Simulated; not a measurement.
# Energy along a hop: V_Rb in Rb₂PtF₆

A Rb vacancy in Rb₂PtF₆ (P3̄m1), in a supercell of 54 atoms with charge −1. A path for a Rb atom between two relaxed sites was found by the nudged elastic band method with five images, the highest of which climbs to the saddle (PBEsol). Points are images; the line only guides the eye.

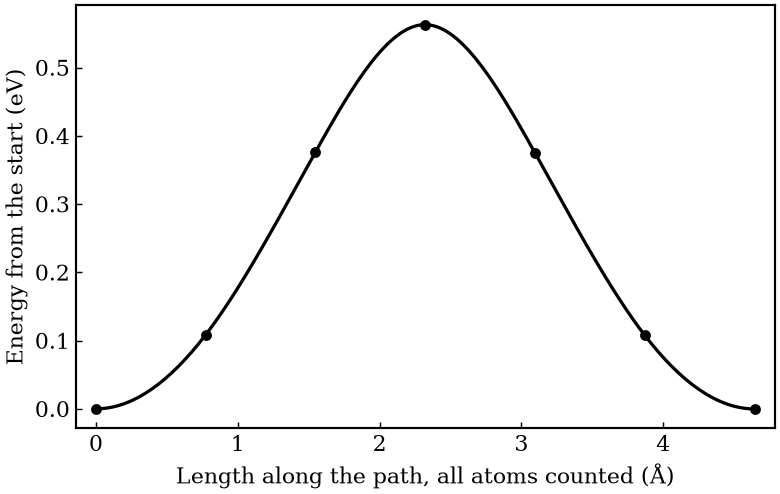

The barrier is 0.56 eV, the same both ways to within 0.01 eV. At the highest image the moving Rb atom is 2.60 Å from its nearest neighbour, an F atom, against 2.87 Å at the start. With an assumed attempt frequency of 10¹³ per second, that means about 2.8 × 10⁹ hops per second at 800 K. Charged cells stand in a uniform background. Whether Rb₂PtF₆ takes this structure at room conditions isn't tested here.

Values given without a source come from calculations.

Measured cost: 11 min on 4 threads of Arm Neoverse V2, shared host (nudged elastic band, PBEsol, Rb11Pt6F36, 53 atoms, charge -1, k-mesh 1×1×1, cutoff 420 eV).
